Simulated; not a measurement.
# Unstable phonons of TlCl

TlCl, cubic, space group Pm3̄m (No. 221), a = 3.917 Å. The phonons were computed with PBE+D3(BJ) from force constants that density-functional perturbation theory gave on 4 × 4 × 4 wavevectors (a plane-wave cutoff of 420 eV and 8 × 8 × 8 k-points), at the computed lattice constants.

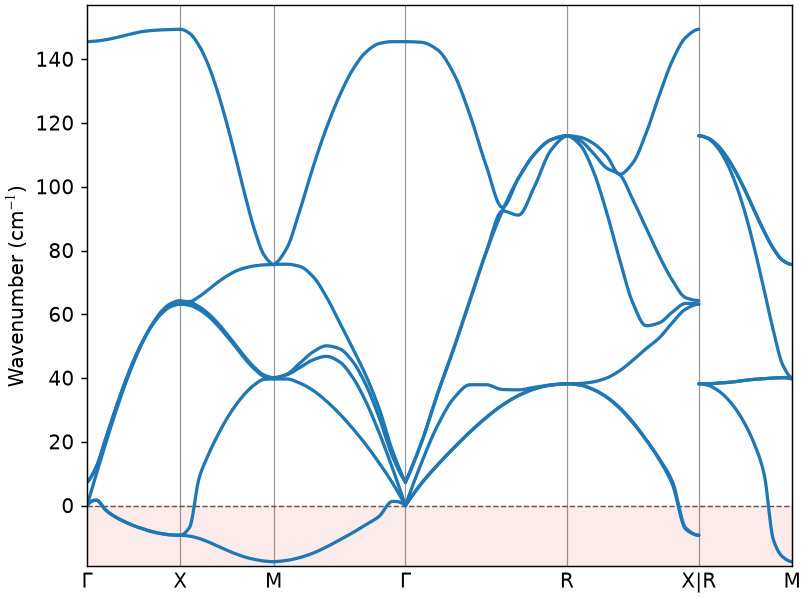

What lies below zero in the plot are imaginary frequencies. Two branches dip below zero; the softest mode has 17.6i cm⁻¹, at M. In the harmonic approximation the energy therefore falls when the atoms are displaced along that mode, so this structure of TlCl isn't a minimum of the energy with PBE+D3(BJ). In it Tl has 100 % of the kinetic energy. Interpolated over the whole Brillouin zone, roughly 7 % of the modes are imaginary. So small an imaginary frequency can change sign with the volume or the settings.

The lowest polar modes of TlCl at the zone centre depend strongly on volume, functional and k-points, so their values here are no measure of the real ones.

Run time: 90 s on 8 threads of Arm Neoverse V1, shared host (DFPT phonons, PBE+D3(BJ), TlCl, 2 atoms, k-mesh 8×8×8, cutoff 420 eV, q-mesh 4×4×4).
